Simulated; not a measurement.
# Single-point calculation, with input and output: Cs2RbIrF6

The run: single-point calculation of Cs2RbIrF6 (Fm-3m, 10 atoms in the cell). Method and program: DFT r2SCAN, scalar-relativistic, plane waves, PAW, no spin polarisation.

The structure derives from a Materials Project entry. Figures and captions count atoms from 1; the log counts them from 0 in places.

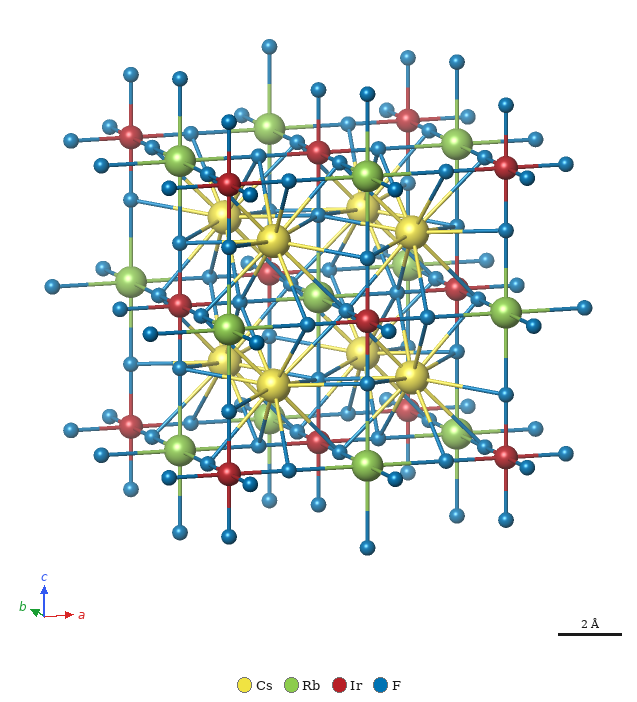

Figure 1. The input geometry (ball-and-stick view of the cell 4 times as large as that of the calculation, set on its symmetry axes, seen slightly off an axis; bonded neighbours outside the cell are drawn too).

Input:
```yaml
crystal:
  lattice:
    - [0.0, 4.724682, 4.724682]
    - [4.724682, 0.0, 4.724682]
    - [4.724682, 4.724682, 0.0]
  atoms:
    - { symbol: Cs, position: [0.75, 0.75, 0.75] }
    - { symbol: Cs, position: [0.25, 0.25, 0.25] }
    - { symbol: Rb, position: [0.5, 0.5, 0.5] }
    - { symbol: Ir, position: [0.0, 0.0, 0.0] }
    - { symbol: F, position: [0.783659, 0.216341, 0.216341] }
    - { symbol: F, position: [0.216341, 0.216341, 0.783659] }
    - { symbol: F, position: [0.216341, 0.783659, 0.783659] }
    - { symbol: F, position: [0.216341, 0.783659, 0.216341] }
    - { symbol: F, position: [0.783659, 0.216341, 0.783659] }
    - { symbol: F, position: [0.783659, 0.783659, 0.216341] }
basis:
  ecutwfc: 500
  fft_grid_basis: typed
kpoints:
  mp_grid: { grid: [6, 6, 6] }
hamiltonian:
  xc: r2scan
  pseudopotentials: { kind: paw }
scf:
  occupations: { method: gaussian, width: 0.05 }
  n_extra_bands: 10
output:
  forces: true
  stress: false
  eigenvalues: true
  bader: false
  write_density: false
  volumetric_format: npy
  band_densities:
    - { e_range: [-2.07, -1.46] }
    - { e_range: [1.46, 2.07] }
    - { e_range: [1.44, 1.8] }
    - { e_range: [-1.62, -1.44] }
    - { e_range: [-5.79, -5.14] }
    - { e_range: [-7.06, -6.19] }
  dos:
    e_range: [-30, 8]
    de: 0.02
    method: { smearing: { sigma: 0.03, scheme: gaussian } }
    projected: { site_lists: { Cs: [Cs], F: [F], Ir: [Ir], Rb: [Rb] } }
checkpoint:
  read: start.run
  write: ck
  compress: false
  write_wavefunctions: false
  write_every: 100000
```

Launched with:
```bash
dft run input.yaml --threads 2 --pin off --max-ram 4096MiB --backend cpu --events-out ev --progress --plain --runs-dir out
```

Output:
```
scf.n_extra_bands = 10 over 43 filled bands (N_el = 86.0): the run solves 53 bands
Engine: dft, aarch64-unknown-linux-gnu
Pseudopotentials: kind: paw
Pseudopotential: Cs, paw, valence charge 9, recommended cutoff 500 eV (meta_gga), Cs.paw
Pseudopotential: Rb, paw, valence charge 9, recommended cutoff 500 eV (meta_gga), Rb.paw
Pseudopotential: Ir, paw, valence charge 17, recommended cutoff 500 eV (meta_gga), Ir.paw
Pseudopotential: F, paw, valence charge 7, recommended cutoff 500 eV (meta_gga), F.paw
Functional definition: r2SCAN
  parameter k0 = 0.174
  parameter k1 = 0.065
  parameter a1 = 4.9479
  exchange = r2scan_x(k0 = k0, k1 = k1, a1 = a1)
  correlation = r2scan_c
Crystal: 10 atoms, lattice volume = 210.935 Å³
Basis set: ecut = 500 eV, 5329 PW (Γ), exchange–correlation on 200×200×200 points (64 copies of the dense FFT grid, shifted against one another)
Bands: 53, of which v1, the nominal top of the filled ones, is band 43 counted from 1 (42 counted from 0)
Symmetry: 48 space group operations
Space group: Fm-3m (ITA 225), of the structure as read, at distance tolerance 6.0e-5 Å
k-points: 16 of 216
Non-local potential: Cs, projectors of the file, l = 0: 3, l = 1: 2, l = 2: 2, l = 3: 2
Non-local potential: Rb, projectors of the file, l = 0: 3, l = 1: 2, l = 2: 2
Non-local potential: Ir, projectors of the file, l = 0: 3, l = 1: 2, l = 2: 2, l = 3: 1
Non-local potential: F, projectors of the file, l = 0: 2, l = 1: 2, l = 2: 1
PAW form: soft (Blöchl's): semilocal exchange-correlation on the pseudo side does not see the compensation charge
PAW frozen core: Cs, regenerated for the run's functional (the file was generated under x = pbe(κ = 0.804, μ = 0.2195149727645171), c = pbe(β = 0.06672455060314922))
PAW frozen core: Rb, regenerated for the run's functional (the file was generated under x = pbe(κ = 0.804, μ = 0.2195149727645171), c = pbe(β = 0.06672455060314922))
PAW frozen core: Ir, regenerated for the run's functional (the file was generated under x = pbe(κ = 0.804, μ = 0.2195149727645171), c = pbe(β = 0.06672455060314922))
PAW frozen core: F, regenerated for the run's functional (the file was generated under x = pbe(κ = 0.804, μ = 0.2195149727645171), c = pbe(β = 0.06672455060314922))
PAW one-centre angular grid: Cs, 302 points (default); XC on 160 Gauss nodes
PAW one-centre angular grid: Rb, 302 points (default); XC on 160 Gauss nodes
PAW one-centre angular grid: Ir, 590 points (default); XC on 160 Gauss nodes
PAW one-centre angular grid: F, 302 points (default); XC on 160 Gauss nodes
Initial density: read from a saved state, or passed on in memory by an earlier SCF of this step, an earlier step, the calling program or the single point that the run made first
Stability of the state it starts from, as read at its close in the unpolarized treatment: not read negative (Ritz values of 1 − χ₀K, real part plus size of imaginary part, from 1.0 to 1.2, by its mixing steps under the symmetry group of the SCF that read it)
Initial wavefunctions: pseudopotential atomic-orbital guess
Functional: x = r2scan, c = r2scan; τ floored in thin density (d = 2e-4 eV/Å³)
iter 1 solved again at ethr=1.11e-7 eV; its pass at ethr=3.10e-3 eV (dr2=9.52e-5 eV) is discarded
SCF iter   1: F=—  HF=-31464.892700 eV  |F-HF|=—  |Δ(HF+E_count)|=         —  Δρ=3.82e-6  dr2=4.47e-8  dr2_τ=3.23e-9  ethr=1.11e-7  ⟨swp⟩=3.8  Hψ=6031  notcnv=0
preconditioner: auto → Resta (q_TF=auto, 2.349 Å⁻¹)  ε∞=4.2  [insulator: Δε(μ)=2.932 eV  Ē_g=11.095 eV  σ=0.050 eV  W_gap=1.00  n_scr=58 (ndim 8)  ℏωp=19.8 eV  f_vac=0.105  D(μ)=0.00/eV (n_scr^D=0)  ε∞_Penn≈4.2]
SCF iter   2: F=-31464.892700 eV  HF=-31464.892700 eV  |F-HF|=5.76e-9  |Δ(HF+E_count)|=   1.54e-7  Δρ=2.38e-6  dr2=1.92e-8  dr2_τ=1.33e-9  ethr=5.20e-11  ⟨swp⟩=9.3  Hψ=4366  notcnv=0
SCF 1 converged in 2 iterations: F = -31464.892700 eV  dr2 = 1.92e-8
  greatest PAW one-centre occupation: 1.000 electrons in one spin orbital (limit 2), on the Ir atom at site 3 (counted from 0), in its partial waves of l = 1
SCF converged after 2 iterations
Free energy (F): -31464.892700 eV
Harris-Foulkes:  -31464.892700 eV  (|F-HF|=5.76e-9)
Internal energy: -31464.892700 eV  (E = F + TS)
E sigma→0 (E₀):  -31464.892700 eV
Fermi energy:    6.793238 eV
--- Per-component energies (eV) ---
  E_band       = -788.857474
  E_kinetic    = 2347.777096
  E_local      = -8387.143153  (includes V_loc(G=0)·N_el)
  E_nonlocal   = 742.837924
  E_hartree    = 3300.503479
  E_xc         = -1180.726278
  E_vxc        = -1455.825533  (∫ρ·V_xc dr)
  E_paw        = -23287.750635  (= ΣΔE_a)
  E_vpaw       = -730.706024  (= ΣTr[D̂ρ^β])
  E_aug_tail   = 0.005988  (compensation charges beyond the density's cutoff)
  E_vtau       = 93.189240  (kinetic-family band-sum trace: ∫τ·v_τ [+ j·A + Jᵃ·Aᵃ] dr)
  E_ewald      = -4999.844709
  E_core_change = -0.552412  (= ΣΔE_core)
  E_smearing   = -0.000000  (= −TS)
  E_closure    = 0.000000  (closes the sum)
  Σ components = -31464.892700   (vs F -31464.892700, Δ=0.00e0)
--- Forces (eV/Å), atoms counted from 1 ---
  atom   1  Cs     0.00000000    -0.00000000     0.00000000
  atom   2  Cs     0.00000000     0.00000000    -0.00000000
  atom   3  Rb     0.00000000    -0.00000000    -0.00000000
  atom   4  Ir    -0.00000000     0.00000000    -0.00000000
  atom   5  F     -0.36509891     0.00000000     0.00000000
  atom   6  F      0.00000000     0.00000000    -0.36509891
  atom   7  F      0.36509891    -0.00000000    -0.00000000
  atom   8  F     -0.00000000    -0.36509891    -0.00000000
  atom   9  F      0.00000000     0.36509891     0.00000000
  atom  10  F     -0.00000000    -0.00000000     0.36509891
  max |Σ_I F_I| component: 5.55e-17 eV/Å
--- Band table (eV; the first three rows and the last of 16) ---
  k-point 0: bands = ["-88.2567", "-44.5157", "-44.5157", "-44.5157", "-21.3321", "-19.0252", "-18.8082", "-18.8082", "-18.7209", "-18.7209", "-18.7209", "-16.3124", "-16.3034", "-5.0058", "-5.0058", "-5.0058", "-3.1249", "-3.1249", "-3.1249", "-2.7666", "-2.7666", "-2.7666", "-1.1264", "-0.9977", "-0.9977", "0.1913", "0.1913", "0.1913", "0.5752", "0.5752", "0.5752", "1.2167", "1.2167", "1.2167", "1.3515", "1.3515", "1.3515", "1.6212", "1.6212", "1.6212", "5.2513", "5.2513", "5.2513", "8.3619", "8.3619", "8.9182", "10.5813", "10.5813", "11.3532", "11.3532", "11.3532", "12.3689", "12.3689"]
  k-point 1: bands = ["-88.2567", "-44.5157", "-44.5157", "-44.5157", "-21.3309", "-19.0356", "-18.8112", "-18.8112", "-18.7180", "-18.7180", "-18.7096", "-16.3140", "-16.3065", "-5.0138", "-5.0135", "-5.0135", "-3.0897", "-3.0897", "-3.0479", "-2.7774", "-2.7774", "-2.7652", "-1.0491", "-0.9351", "-0.9351", "0.1095", "0.1629", "0.1629", "0.4930", "0.5120", "0.5120", "1.2009", "1.2009", "1.2290", "1.2673", "1.3315", "1.3315", "1.6078", "1.6084", "1.6084", "5.2585", "5.2622", "5.2622", "8.4136", "8.4136", "9.2106", "10.7313", "10.7313", "11.2952", "11.4748", "11.4748", "12.3386", "12.3386"]
  k-point 2: bands = ["-88.2567", "-44.5157", "-44.5157", "-44.5157", "-21.3286", "-19.0545", "-18.8166", "-18.8166", "-18.7126", "-18.7126", "-18.6891", "-16.3169", "-16.3128", "-5.0290", "-5.0288", "-5.0288", "-3.0002", "-3.0002", "-2.8866", "-2.8175", "-2.8175", "-2.7539", "-0.8729", "-0.7902", "-0.7902", "-0.0588", "0.1050", "0.1050", "0.2923", "0.3628", "0.3628", "1.1088", "1.1698", "1.1698", "1.2568", "1.2961", "1.2961", "1.5779", "1.5829", "1.5829", "5.2743", "5.2834", "5.2834", "8.5125", "8.5125", "9.9452", "11.1692", "11.1692", "11.2471", "11.7370", "11.7370", "12.2213", "12.2213"]
  k-point 15: bands = ["-88.2567", "-44.5157", "-44.5157", "-44.5157", "-21.3279", "-19.0491", "-18.8129", "-18.7839", "-18.7290", "-18.7249", "-18.7009", "-16.3205", "-16.3199", "-5.0345", "-4.9981", "-4.9831", "-2.9618", "-2.8946", "-2.8840", "-2.7959", "-2.7245", "-2.6674", "-1.0668", "-1.0054", "-0.8113", "-0.1785", "-0.0569", "0.0056", "0.2979", "0.4499", "0.4680", "1.1430", "1.1723", "1.2095", "1.2289", "1.2943", "1.3201", "1.4709", "1.5314", "1.5968", "5.2425", "5.3016", "5.3265", "8.2952", "8.4916", "10.9222", "11.0471", "11.0513", "11.4147", "11.6846", "12.0641", "12.3078", "12.5978"]
--- Band densities, each state counted as filled ---
  window                                       electrons  max residual (eV)  cut levels
  e_range: [-2.07, -1.46]                       6.000000             2.2e-6           0
  e_range: [1.46, 2.07]                         4.000000             4.9e-4           0
  e_range: [1.44, 1.8]                          4.000000             4.9e-4           0
  e_range: [-1.62, -1.44]                       6.000000             2.2e-6           0
  e_range: [-5.79, -5.14]                      18.000000             1.2e-6           0
  e_range: [-7.06, -6.19]                      12.000000             9.3e-7           0
```

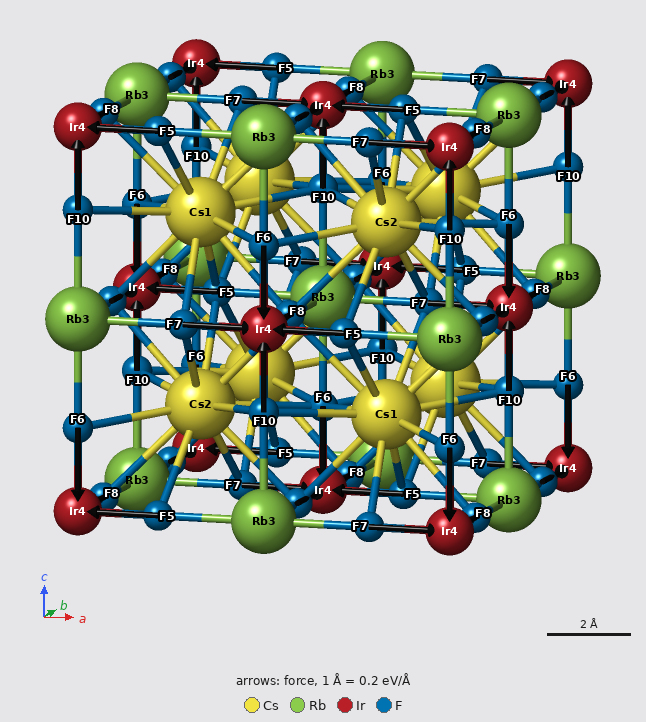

Figure 2. Forces on the atoms as black arrows (ball-and-stick view of the cell 4 times as large as that of the calculation, set on its symmetry axes, seen slightly off an axis; atoms are numbered from 1 in the order of the input). The largest act on all 6 F atoms (0.37 eV/Å). The geometry is not a stationary point of this energy.

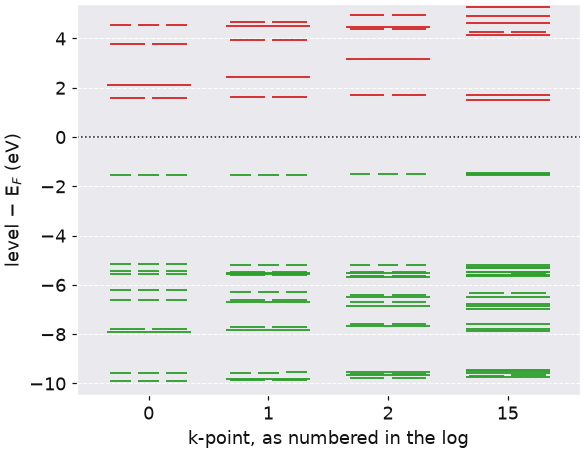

Figure 3. Kohn–Sham levels near the Fermi level (dotted) at the few k-points that the log prints; levels within 0.02 eV of each other stand side by side. Among these points the highest filled and lowest empty levels are 2.97 eV apart; the gap on the full mesh, 2.93 eV, has an edge at a point that isn't printed.

Key numbers:

- outcome: converged
- space group (tolerance 0.01 Å): Fm-3m (225)
- electrons treated: 86
- free energy: −31464.8927 eV
- Fermi energy: 6.793 eV
- gap on the k-point mesh: 2.93 eV
- largest force (length of the vector): 0.365 eV/Å
- hardware: 2 threads of Arm Neoverse N1, 98 GiB of memory available, shared host
- wall time: 19 s (CPU time 35 s)
- peak memory: 1.1 GiB

Remarks:

Spin–orbit coupling is left out, which matters for Ir.
